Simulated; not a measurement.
# SiPN+ (doublet): from Hartree-Fock to the top rungs, cc-pVDZ, part 2 of 2

Gaussian basis; cc-pVDZ, core rule «outside noble gas», up to 11 orbitals frozen. Earlier steps stand in the parts before.

### 8 CCSDT(Q) on UHF

Input file in.yaml:

```yaml
crystal:
  periodic: [false, false, false]
  atoms:
    - {symbol: P, position_ang: [0.000000, 0.000000, 1.588200]}
    - {symbol: N, position_ang: [0.000000, 0.000000, 0.021900]}
    - {symbol: Si, position_ang: [0.000000, 0.000000, -1.610100]}
basis:
  gaussian: {orbitals: cc-pVDZ}
total_charge: 1
magnetization: {spin_polarized: true, initial_magnetization: 1}
correlation: {method: ccsdt_q, electrons: outside_noble_gas}
```

Started as:

```console
$ dft run in.yaml --threads 1 --pin off --events-out ev --progress --plain --max-ram 2393MiB
```

What it wrote (excerpt; [...] marks lines left out):

```text
Functional definition: HF
  name "HF"
  cite "Fock, Z. Phys. 61, 126 (1930) doi:10.1007/BF01340294"
  parent pbe
[...]
932 factors; integrals over basis functions are off by at most 1.8e-7 eV
[...]
mean field -18608.07863643 eV, -683.8342768800 hartree, gradient 2.4e-6 eV, S^2 0.786170; 9 other end points of the search recorded, 0 dependent functions left out
determinant -18608.07863643 eV, -683.8342768800 hartree, with singles and doubles -18617.17108617 eV, -684.1684182451 hartree
determinant -18604.93187325 eV, -683.7186354663 hartree, with singles and doubles -18613.57585172 eV, -684.0362958158 hartree
determinant -18604.72678179 eV, -683.7110984941 hartree, with singles and doubles -18612.77748916 eV, -684.0069565330 hartree
11 core orbitals not correlated: weight in the atoms' cores, before any rotation towards them, 1.000 or more for the frozen orbitals, at most 0.000 for the correlated occupied ones
reference -18608.07863643 eV, -683.8342768800 hartree; 7, 6 occupied and 32, 33 virtual orbitals, 932 factors
second order -8.31779286 eV of doubles, -0.00000000 eV of singles
cycle   1  -8.53441190 eV  change   -2.2e-1 eV  update   1.3e-1
[...]
cycle  19  -9.55254004 eV  change   -3.7e-8 eV  update   9.3e-7
perturbative correction -0.05134125 eV, -0.0018867560 hartree
Total energy: -18617.68251772 eV, -684.1872130076 hartree
```

Run time: 23 s. Hardware: 1 thread of Intel Xeon 6975P-C, shared host; peak memory 0.48 GiB.

From the report: ⟨S²⟩ of the determinant 0.786 (pure doublet: 0.75); correlation -9.6039 eV; T1 0.034; largest double amplitude 0.07.

### 9 CASSCF and MRCISD+Q, 9 electrons in 10 orbitals

Changes to in.yaml since step 8:

```diff
@@ -9,3 +9,3 @@
 total_charge: 1
-magnetization: {spin_polarized: true, initial_magnetization: 1}
-correlation: {method: ccsdt_q, electrons: outside_noble_gas}
+magnetization: {spin_polarized: false, initial_magnetization: 1}
+correlation: {method: fic_mrcisd_q, electrons: outside_noble_gas, active_space: {window: {electrons: 9, orbitals: 10}, shells: [{species: "N", l: p, shell: 2}, {species: P, l: p, shell: 3}, {species: Si, l: s, shell: 3}, {species: Si, l: p, shell: 3}]}}
```

Same command.

What it wrote (excerpt; [...] marks lines left out):

```text
Functional definition: HF
  name "HF"
  cite "Fock, Z. Phys. 61, 126 (1930) doi:10.1007/BF01340294"
  parent pbe
[...]
932 factors; integrals over basis functions are off by at most 1.8e-7 eV
[...]
mean field -18607.92946576 eV, -683.8287949590 hartree, gradient 3.2e-6 eV, S^2 0.750000; 5 other end points of the search recorded, 0 dependent functions left out
reference -18607.92946576 eV, -683.8287949590 hartree; 18, 17 occupied and 32, 33 virtual orbitals, 932 factors
state -18611.19759995 eV, -683.9488966752 hartree
contracted CI cycle   1: correlation 0.00000000 eV, 0.0000000000 hartree, residual 2.09e1 eV
contracted CI cycle   2: correlation -5.47229695 eV, -0.2011032035 hartree, residual 4.41e0 eV
contracted CI cycle   3: correlation -5.76264118 eV, -0.2117731572 hartree, residual 1.38e0 eV
contracted CI cycle   4: correlation -5.79292311 eV, -0.2128859978 hartree, residual 5.34e-1 eV
contracted CI cycle   5: correlation -5.79740292 eV, -0.2130506278 hartree, residual 2.17e-1 eV
contracted CI cycle   6: correlation -5.79812184 eV, -0.2130770474 hartree, residual 8.45e-2 eV
contracted CI cycle   7: correlation -5.79822462 eV, -0.2130808244 hartree, residual 3.09e-2 eV
contracted CI cycle   8: correlation -5.79823799 eV, -0.2130813158 hartree, residual 1.09e-2 eV
contracted CI cycle   9: correlation -5.79823967 eV, -0.2130813778 hartree, residual 4.08e-3 eV
contracted CI cycle  10: correlation -5.79823992 eV, -0.2130813869 hartree, residual 1.49e-3 eV
state -18611.19759995 eV, -683.9488966752 hartree; corrected -18617.57583709 eV, -684.1832925671 hartree
Total energy: -18617.57583709 eV, -684.1832925671 hartree
Checks for a lower state left out: starts, orbital_swaps
```

Run time: 10 s. Hardware: 1 thread of Intel Xeon 6975P-C, shared host; peak memory 0.59 GiB.

From the report: 13,236 determinants; active occupations 1.97, 1.95, 1.95, 1.93, 1.00, 0.06, 0.05, 0.05, 0.02, 0.02.

### 10 CASSCF and NEVPT4(SD), 9 electrons in 10 orbitals

Input file in.yaml:

```yaml
crystal:
  periodic: [false, false, false]
  atoms:
    - {symbol: P, position_ang: [0.000000, 0.000000, 1.588200]}
    - {symbol: N, position_ang: [0.000000, 0.000000, 0.021900]}
    - {symbol: Si, position_ang: [0.000000, 0.000000, -1.610100]}
basis:
  gaussian: {orbitals: cc-pVDZ}
total_charge: 1
magnetization: {spin_polarized: false, initial_magnetization: 1}
correlation: {method: fic_nevpt4_sd, electrons: outside_noble_gas, active_space: {window: {electrons: 9, orbitals: 10}, shells: [{species: "N", l: p, shell: 2}, {species: P, l: p, shell: 3}, {species: Si, l: s, shell: 3}, {species: Si, l: p, shell: 3}]}}
```

Launched as before.

What it wrote:

```text
Functional definition: HF
  name "HF"
  cite "Fock, Z. Phys. 61, 126 (1930) doi:10.1007/BF01340294"
  parent pbe
  exchange = exact_x
  correlation = 0
932 factors; integrals over basis functions are off by at most 1.8e-7 eV
mean field evaluation 1: about -18600.3107 eV, gradient 5.8e1 eV
mean field evaluation 2: about -18600.3171 eV, gradient 5.8e1 eV
mean field evaluation 4: about -18607.7905 eV, gradient 5.4e0 eV
mean field evaluation 8: about -18607.9286 eV, gradient 2.6e-1 eV
mean field evaluation 16: about -18602.9497 eV, gradient 2.8e0 eV
mean field evaluation 32: about -18603.3526 eV, gradient 2.4e0 eV
mean field -18607.92946576 eV, -683.8287949590 hartree, gradient 3.2e-6 eV, S^2 0.750000; 5 other end points of the search recorded, 0 dependent functions left out
reference -18607.92946576 eV, -683.8287949590 hartree; 18, 17 occupied and 32, 33 virtual orbitals, 932 factors
state -18611.19759995 eV, -683.9488966752 hartree
state -18611.19759995 eV, -683.9488966752 hartree; corrected -18617.40554783 eV, -684.1770345520 hartree
Total energy: -18617.40554783 eV, -684.1770345520 hartree
Checks for a lower state left out: starts, orbital_swaps
```

Run time: 9 s. Hardware: 1 thread of Intel Xeon 6975P-C, shared host; peak memory 0.58 GiB.

From the report: 13,236 determinants; active occupations 1.97, 1.95, 1.95, 1.93, 1.00, 0.06, 0.05, 0.05, 0.02, 0.02.

### 11 CASSCF and NEVPT2, 9 electrons in 10 orbitals

Input file in.yaml:

```yaml
crystal:
  periodic: [false, false, false]
  atoms:
    - {symbol: P, position_ang: [0.000000, 0.000000, 1.588200]}
    - {symbol: N, position_ang: [0.000000, 0.000000, 0.021900]}
    - {symbol: Si, position_ang: [0.000000, 0.000000, -1.610100]}
basis:
  gaussian: {orbitals: cc-pVDZ}
total_charge: 1
magnetization: {spin_polarized: false, initial_magnetization: 1}
correlation: {method: sc_nevpt2, electrons: outside_noble_gas, active_space: {window: {electrons: 9, orbitals: 10}, shells: [{species: "N", l: p, shell: 2}, {species: P, l: p, shell: 3}, {species: Si, l: s, shell: 3}, {species: Si, l: p, shell: 3}]}}
```

The command is unchanged.

What it wrote:

```text
Functional definition: HF
  name "HF"
  cite "Fock, Z. Phys. 61, 126 (1930) doi:10.1007/BF01340294"
  parent pbe
  exchange = exact_x
  correlation = 0
932 factors; integrals over basis functions are off by at most 1.8e-7 eV
mean field evaluation 1: about -18600.3107 eV, gradient 5.8e1 eV
mean field evaluation 2: about -18600.3171 eV, gradient 5.8e1 eV
mean field evaluation 4: about -18607.7905 eV, gradient 5.4e0 eV
mean field evaluation 8: about -18607.9286 eV, gradient 2.6e-1 eV
mean field evaluation 16: about -18602.9497 eV, gradient 2.8e0 eV
mean field evaluation 32: about -18603.3526 eV, gradient 2.4e0 eV
mean field -18607.92946576 eV, -683.8287949590 hartree, gradient 3.2e-6 eV, S^2 0.750000; 5 other end points of the search recorded, 0 dependent functions left out
reference -18607.92946576 eV, -683.8287949590 hartree; 18, 17 occupied and 32, 33 virtual orbitals, 932 factors
state -18611.19759995 eV, -683.9488966752 hartree
state -18611.19759995 eV, -683.9488966752 hartree; corrected -18616.29680293 eV, -684.1362889285 hartree
Total energy: -18616.29680293 eV, -684.1362889285 hartree
Checks for a lower state left out: starts, orbital_swaps
```

Wall time 6.5 s (1 thread of Intel Xeon 6975P-C, shared host).

From the report: 13,236 determinants; active occupations 1.97, 1.95, 1.95, 1.93, 1.00, 0.06, 0.05, 0.05, 0.02, 0.02.

### 12 How many determinants matter

Natural occupations of the CASSCF valence state about the gap (report; correlated orbitals 1 to 10): 1.975, 1.950, 1.947, 1.928, 1.001, 0.061, 0.051, 0.047, 0.025, 0.015. The count of effectively unpaired electrons, Σ n²(2 − n)², is 1.08; a single determinant of this spin has 1.

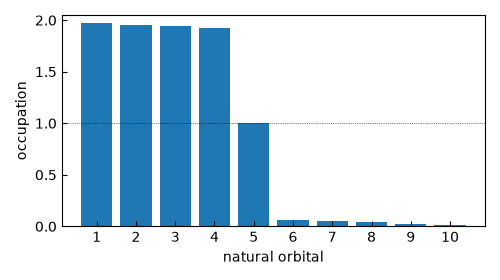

Natural occupations of the CASSCF valence state.

### 13 Misses and costs

The yardstick is UCCSDT(Q), where the cluster series has nearly closed. Rows without a time come out of other runs: HF, MP2 and CCSD of CCSD(T), CCSDT of CCSDT(Q), CASSCF and MRCISD of the multireference runs.

Differences are taken before rounding.

| method | energy from the lowest RHF (kJ/mol) | from UCCSDT(Q) (kJ/mol) | time |
| --- | --- | --- | --- |
| RHF | 0.0 | +941.0 |  |
| UHF | -14.4 | +926.6 |  |
| RMP2 | -818.2 | +122.9 |  |
| UMP2 | -816.9 | +124.1 |  |
| CISD | -789.4 | +151.6 | 3.2 s |
| RCCSD | -891.1 | +49.9 |  |
| UCCSD | -891.8 | +49.2 |  |
| RCCSD(T) | -933.0 | +8.0 | 2.6 s |
| UCCSD(T) | -932.9 | +8.2 | 4.1 s |
| BCCD(T) | -933.5 | +7.6 | 3 s |
| RCCSDT | -936.0 | +5.0 |  |
| UCCSDT | -936.1 | +5.0 |  |
| RCCSDT(Q) | -940.4 | +0.6 | 25 s |
| UCCSDT(Q) | -941.0 | 0 | 23 s |
| CASSCF valence | -315.3 | +625.7 |  |
| NEVPT2 valence | -807.3 | +133.7 | 6.5 s |
| NEVPT4(SD) valence | -914.3 | +26.7 | 9 s |
| MRCISD valence | -874.8 | +66.3 |  |
| MRCISD+Q valence | -930.7 | +10.3 | 10 s |

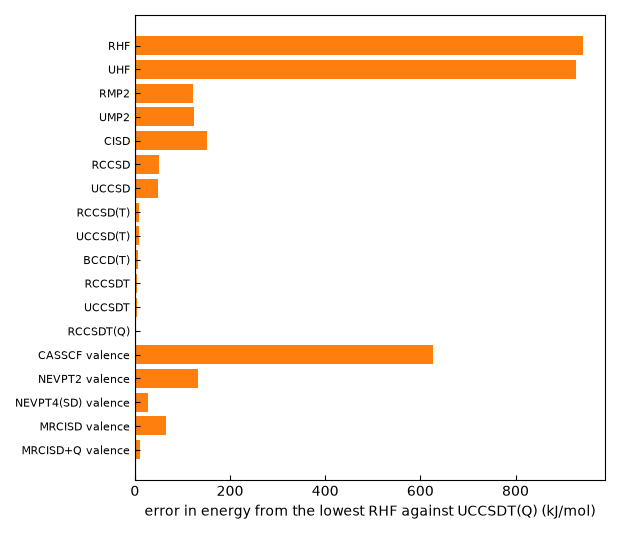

How far each level lands from UCCSDT(Q).

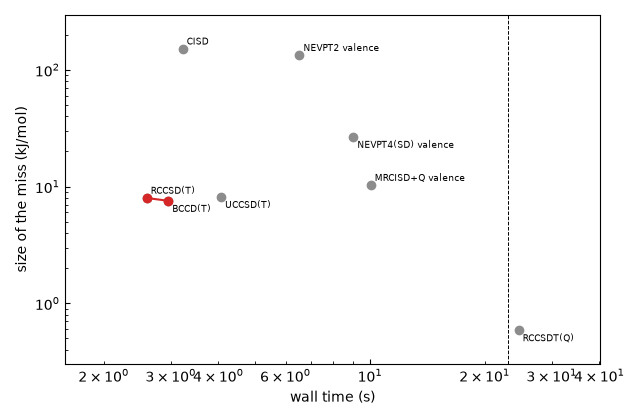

Miss against cost. Red marks the levels that no quicker level drawn beats (of those quicker than the yardstick), and the dashed line is the time of UCCSDT(Q). Times are from a shared host.

### 14 Outcome

What follows sums up all 2 parts.

```
                         quantity          value
   UCCSDT(Q) below the RHF energy     -9.7532 eV
              RMP2 from UCCSDT(Q)  +122.9 kJ/mol
              UMP2 from UCCSDT(Q)  +124.1 kJ/mol
             RCCSD from UCCSDT(Q)   +49.9 kJ/mol
          RCCSD(T) from UCCSDT(Q)    +8.0 kJ/mol
          UCCSD(T) from UCCSDT(Q)    +8.2 kJ/mol
         RCCSDT(Q) from UCCSDT(Q)    +0.6 kJ/mol
    NEVPT2 valence from UCCSDT(Q)  +133.7 kJ/mol
NEVPT4(SD) valence from UCCSDT(Q)   +26.7 kJ/mol
  MRCISD+Q valence from UCCSDT(Q)   +10.3 kJ/mol
levels within 1 kcal/mol (43 meV)      RCCSDT(Q)
                    T1 diagnostic          0.038
   effectively unpaired electrons           1.08
```

In words: RCCSD(T) misses by +8.0 kJ/mol, 0.8 % of the correlation energy. One determinant dominates. Of the multireference levels listed MRCISD+Q valence comes nearest in total energy (+10.3 kJ/mol), which doesn't show that its space is the better one. These misses are within one basis, not against nature; the frozen cores of restricted and unrestricted runs differ, which can shift their rows.

BCCD(T) reaches 7.6 kJ/mol from the reference in 3 s, where UCCSDT(Q) took 23 s; the quickest level in the cost chart, RCCSD(T), takes 2.6 s and misses by 8.0 kJ/mol.
